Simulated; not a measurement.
# C2H5B2N: reading failed and doubtful runs

3 inputs were typed for C2H5B2N. Each is run as it stands; the log then has to tell whether the result can be used.

The runs use an electronic-structure code, Gaussian basis; the settings change from run to run.

## (1) The geometry

The structure was relaxed beforehand with PBE0-D4 in a triple-zeta def2 set.

SMILES `BB1C=NC1`, 10 atoms, charge 0, spin multiplicity 1.

Atoms are counted from 1 here; the program's logs count them from 0.

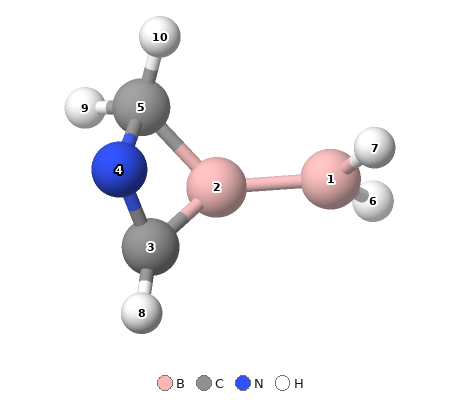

The geometry (boron pink, carbon grey, nitrogen blue, hydrogen white); atoms are numbered from 1 in the order of the file.

## (2) Try 1

Contents of in.yaml:

```yaml
crystal:
  periodic: [true, true, true]
  atoms:
    - {symbol: B, position_ang: [-1.324264, 0.605873, -1.045033]}
    - {symbol: B, position_ang: [-0.381564, -0.048653, 0.142849]}
    - {symbol: C, position_ang: [0.203346, -1.429248, 0.379304]}
    - {symbol: N, position_ang: [1.368120, -0.845000, 0.324916]}
    - {symbol: C, position_ang: [0.967578, 0.511711, 0.782893]}
    - {symbol: H, position_ang: [-2.451031, 0.960737, -0.840700]}
    - {symbol: H, position_ang: [-0.894732, 0.793446, -2.148352]}
    - {symbol: H, position_ang: [0.072218, -2.493116, 0.206174]}
    - {symbol: H, position_ang: [0.990213, 0.565096, 1.867603]}
    - {symbol: H, position_ang: [1.533216, 1.328054, 0.333346]}
basis:
  gaussian: {orbitals: def2-TZVPD}
total_charge: 1
magnetization: {spin_polarized: true, initial_magnetization: 1}
hamiltonian: {xc: {name: PBE0-DH}}
accuracy: high
output: {forces: true}
```

Run with:

```sh
$ dft run in.yaml --threads 2 --pin off --events-out ev --progress --plain --max-ram 4352MiB
```

Output:

```text
Error: YAML parse error: error: line 2 column 3: crystal: missing field `lattice` (a structure is typed as `lattice` and `atoms`, a molecule's as `atoms` in Å alone, or read from a run's directory, `checkpoint`)
 --> <input>:2:3
  |
1 | crystal:
2 |   periodic: [true, true, true]
  |   ^ crystal: missing field `lattice` (a structure is typed as `lattice` and `atoms`, a molecule's as `atoms` in Å alone, or read from a run's directory, `checkpoint`)
3 |   atoms:
4 |     - {symbol: B, position_ang: [-1.324264, 0.605873, -1.045033]}
  |
```

Wall time 0.05 s (2 threads of Arm Neoverse V1, shared host).

What is wrong: The program refused the input. The molecule is marked periodic without a cell. It also asks for charge 1 and multiplicity 2, another species or state than the molecule above. Fix: set periodic to false, or give a lattice, and set charge and spin to those of the species named.

## (3) Try 2

Contents of in.yaml:

```yaml
crystal:
  periodic: [false, false, false]
  atoms:
    - {symbol: B, position_ang: [-1.324264, 0.605873, -1.045033]}
    - {symbol: B, position_ang: [-0.381564, -0.048653, 0.142849]}
    - {symbol: C, position_ang: [0.203346, -1.429248, 0.379304]}
    - {symbol: N, position_ang: [1.368120, -0.845000, 0.324916]}
    - {symbol: C, position_ang: [0.967578, 0.511711, 0.782893]}
    - {symbol: H, position_ang: [-2.451031, 0.960737, -0.840700]}
    - {symbol: H, position_ang: [-0.894732, 0.793446, -2.148352]}
    - {symbol: H, position_ang: [0.072218, -2.493116, 0.206174]}
    - {symbol: H, position_ang: [0.990213, 0.565096, 1.867603]}
    - {symbol: H, position_ang: [1.533216, 1.328054, 0.333346]}
basis:
  gaussian: {orbitals: cc-pVTZ-PP}
hamiltonian: {xc: {name: wB97}, pseudopotentials: {relativity: none}}
```

Same command.

Output:

```text
Functional definition: wB97
  name "wB97"
  cite "Chai & Head-Gordon, J. Chem. Phys. 128, 084106 (2008) doi:10.1063/1.2834918"
  cite "Becke, J. Chem. Phys. 107, 8554 (1997) doi:10.1063/1.475007"
  parameter omega = 0.4/bohr
  parameter cx1 = 1.13116
  parameter cx2 = -2.74915
  parameter cx3 = 12.0900
  parameter cx4 = -5.71642
  parameter css1 = -2.55352
  parameter css2 = 11.8926
  parameter css3 = -26.9452
  parameter css4 = 17.0927
  parameter cos1 = 3.99051
  parameter cos2 = -17.0066
  parameter cos3 = 1.07292
  parameter cos4 = 8.88211
  # The coefficients of nought are those of the uniform gas.
  exchange = spin_sum(e_x_unif_sr(omega)*poly(b97_u_x, 1, cx1, cx2, cx3, cx4)) + exact_x_lr(omega)
  correlation = spin_sum(e_c_pw_same_spin*poly(b97_u_same, 1, css1, css2, css3, css4))
      + integral(e_c_pw_opposite_spin*poly(b97_u_opposite, 1, cos1, cos2, cos3, cos4))
Error: <dir> the basis set cc-pVTZ-PP has no functions for B
```

Wall time 0.1 s (2 threads of Arm Neoverse V1, shared host).

What is wrong: The program refused the input. The basis set is misnamed or doesn't suit the job. Fix: name an orbital basis set that the library holds for every element here.

## (4) Try 3

Contents of in.yaml:

```yaml
crystal:
  periodic: [false, false, false]
  atoms:
    - {symbol: B, position_ang: [-1.324264, 0.605873, -1.045033]}
    - {symbol: B, position_ang: [-0.381564, -0.048653, 0.142849]}
    - {symbol: C, position_ang: [0.203346, -1.429248, 0.379304]}
    - {symbol: N, position_ang: [1.368120, -0.845000, 0.324916]}
    - {symbol: C, position_ang: [0.967578, 0.511711, 0.782893]}
    - {symbol: H, position_ang: [-2.451031, 0.960737, -0.840700]}
    - {symbol: H, position_ang: [-0.894732, 0.793446, -2.148352]}
    - {symbol: H, position_ang: [0.072218, -2.493116, 0.206174]}
    - {symbol: H, position_ang: [0.990213, 0.565096, 1.867603]}
    - {symbol: H, position_ang: [1.533216, 1.328054, 0.333346]}
basis:
  gaussian: {orbitals: aug-cc-pVTZ, fitting: {mean_field: cc-pVTZ-jkfit}}
magnetization: {spin_polarized: true, initial_magnetization: 8}
hamiltonian: {xc: {name: BHLYP}, dispersion: d4}
output: {forces: true}
```

Same command.

Output, shortened:

```text
Functional definition: BHLYP
  name "BHLYP"
  cite "Becke, J. Chem. Phys. 98, 1372 (1993) doi:10.1063/1.464304"
  cite "Becke, Phys. Rev. A 38, 3098 (1988) doi:10.1103/PhysRevA.38.3098"
  cite "Lee, Yang & Parr, Phys. Rev. B 37, 785 (1988) doi:10.1103/PhysRevB.37.785"
[...]
545 factors; integrals over basis functions are off by at most 7.1e-1 eV
[...]
mean field -4972.26950602 eV, -182.7275340209 hartree, gradient 1.3e-5 eV, S^2 20.017283; 8 other end points of the search recorded, 0 dependent functions left out
[...]
reference -4972.26965764 eV, -182.7275395929 hartree; 21, 13 occupied and 324, 332 virtual orbitals, 545 factors
Total energy: -4972.48108681 eV, -182.7353094715 hartree
Atom 0 at    -1.324264     0.605873    -1.045033 Å, force     0.573425    -0.422624     1.004808 eV/Å
Atom 1 at    -0.381564    -0.048653     0.142849 Å, force    -1.435528     1.611879     2.297229 eV/Å
Atom 2 at     0.203346    -1.429248     0.379304 Å, force    -5.661783    -8.058248    -0.791696 eV/Å
Atom 3 at     1.368120    -0.845000     0.324916 Å, force     7.103883     4.885506     1.761692 eV/Å
Atom 4 at     0.967578     0.511711     0.782893 Å, force     0.840748     0.191708    -2.265854 eV/Å
Atom 5 at    -2.451031     0.960737    -0.840700 Å, force    -1.888692     0.791385    -0.303365 eV/Å
Atom 6 at    -0.894732     0.793446    -2.148352 Å, force     0.202644     0.744217    -2.615968 eV/Å
Atom 7 at     0.072218    -2.493116     0.206174 Å, force    -0.261063     0.470910     0.144558 eV/Å
Atom 8 at     0.990213     0.565096     1.867603 Å, force     0.332579    -0.192533     0.596236 eV/Å
Atom 9 at     1.533216     1.328054     0.333346 Å, force     0.193787    -0.022201     0.172358 eV/Å
Dipole moment:    -0.701688    -0.312180     0.758284 e Å
```

It took 50 s on 2 threads of Arm Neoverse V1, shared host; peak memory 0.87 GiB.

**Diagnosis.** It ended without an error, which proves nothing about the input. The spin is set far too high for this molecule. It asks for 8 unpaired electrons; the ground state has 0. Its energy belongs to an excited spin state, not the ground state. Fix: set initial_magnetization back to that of the ground state.

## (5) Summary

```
try               level      ended                                              cause    time
  1  PBE0-DH/def2-TZVPD    refused     the molecule is marked periodic without a cell  0.05 s
  2     wB97/cc-pVTZ-PP    refused  the basis set is misnamed or doesn't suit the job   0.1 s
  3   BHLYP/aug-cc-pVTZ  converged     the spin is set far too high for this molecule    50 s
```

2 refused, 1 converged. A refusal costs next to no computing time. The dangerous case is the input that converges on a wrong geometry, charge, spin, basis or grid: often only a look at the input shows it.
